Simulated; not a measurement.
# Single-point calculation, with input and output: Ti$_{2}$Al$_{6}$HO (part 1 of 3)

- system: Ti$_{2}$Al$_{6}$HO (slab, 10 atoms in the cell)
- method: DFT, PBE, plane waves, PAW, no spin polarisation

The structure derives from an entry of the Crystallography Open Database. Figures and captions count atoms from 1; the log counts them from 0 in places.

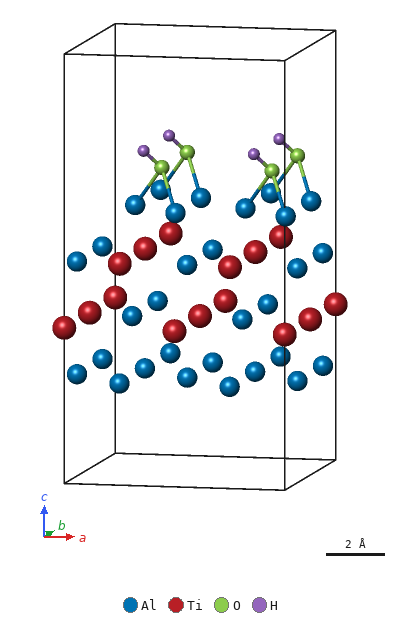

The structure as given in the input (ball-and-stick view of the 2 × 2 repeat of the cell, with the vacuum cut short, seen slightly off an axis). An atom can appear more than once, as a periodic image.

The input
```yaml
crystal:
  lattice:
    - [3.9332707208, 0.0, 0.0]
    - [0.0, 4.0077470558, 0.0]
    - [0.0, 0.0, 25.9547359917]
  atoms:
    - { symbol: Al, position: [0.5, 0.0, 0.3274932176] }
    - { symbol: Al, position: [0.0, 0.5, 0.3274932176] }
    - { symbol: Ti, position: [0.0, 0.0, 0.4005262868] }
    - { symbol: Al, position: [0.5, 0.5, 0.4084318619] }
    - { symbol: Al, position: [-0.0019834519, 0.5035665567, 0.4798724869] }
    - { symbol: Ti, position: [0.5014541618, 0.0079538799, 0.4892611248] }
    - { symbol: Al, position: [0.0005429221, 0.0341889825, 0.5597498542] }
    - { symbol: Al, position: [0.5249803131, 0.5126433333, 0.5586583283] }
    - { symbol: O, position: [0.8102103168, 0.3234259121, 0.6144782462] }
    - { symbol: H, position: [0.6739959946, 0.1966013891, 0.6390999654] }
basis:
  ecutwfc: 420
kpoints:
  mp_grid: { grid: [7, 7, 1] }
hamiltonian:
  xc: pbe
scf:
  occupations: { method: gaussian, width: 0.1 }
  mixing: { preconditioner: kerker }
output:
  forces: true
  eigenvalues: true
efield:
  axis: 3
  dipole_correction: true
  ramp_width: 0.04
```

Run on 2 threads of Intel Xeon (Granite Rapids), 144 GiB of memory available, shared host.

Command:
```bash
dft run input.yaml --threads 2 --pin off --max-ram 5120MiB --backend cpu --events-out ev --progress --plain --runs-dir out
```

The program's output
```
Engine: dft, x86_64-unknown-linux-gnu
Pseudopotentials: kind: paw
Pseudopotential: Al, paw, valence charge 3, recommended cutoff 420 eV (normal), Al.paw
Pseudopotential: Ti, paw, valence charge 12, recommended cutoff 420 eV (normal), Ti.paw
Pseudopotential: O, paw, valence charge 6, recommended cutoff 420 eV (normal), O.paw
Pseudopotential: H, paw, valence charge 1, recommended cutoff 420 eV (normal), H.paw
Functional definition: PBE
  parameter kappa = 0.804
  parameter beta = 0.06672455060314922
  exchange = pbe_x(kappa = kappa, mu = beta*pi^2/3)
  correlation = pbe_c(beta = beta)
Crystal: 10 atoms, lattice volume = 409.139 Å³
Basis set: ecut = 420 eV, 8039 PW (Γ), exchange–correlation on 54×54×360 points (8 copies of the dense FFT grid, shifted against one another)
Bands: 35, of which v1, the nominal top of the filled ones, is band 25 counted from 1 (24 counted from 0)
Symmetry: 1 space group operations
Space group: P1 (ITA 1), of the structure as read, at distance tolerance 7.4e-5 Å
k-points: 25 of 49 (time reversal used)
Non-local potential: Al, projectors of the file, l = 0: 2, l = 1: 2, l = 2: 1
Non-local potential: Ti, projectors of the file, l = 0: 3, l = 1: 2, l = 2: 3, l = 3: 1
Non-local potential: O, projectors of the file, l = 0: 2, l = 1: 2, l = 2: 1
Non-local potential: H, projectors of the file, l = 0: 2, l = 1: 1
PAW form: soft (Blöchl's): semilocal exchange-correlation on the pseudo side does not see the compensation charge
PAW one-centre angular grid: Al, 110 points (default); XC on 64 Gauss nodes
PAW one-centre angular grid: Ti, 590 points (default); XC on 64 Gauss nodes
PAW one-centre angular grid: O, 110 points (default); XC on 64 Gauss nodes
PAW one-centre angular grid: H, 110 points (default); XC on 64 Gauss nodes
Initial density: superposition of atomic densities (neutral atoms: chi_scale 0, normalization atom), corrected by the library's trained network
Initial wavefunctions: pseudopotential atomic-orbital guess
Functional: x = pbe(κ = 0.804, μ = 0.2195149727645171), c = pbe(β = 0.06672455060314922)
```

Time and hardware: the run behind this (10 atoms in its input) took 25 s of wall time on 2 threads of Intel Xeon 6975P-C (Granite Rapids). The machine was shared with other jobs. The program was a development build.
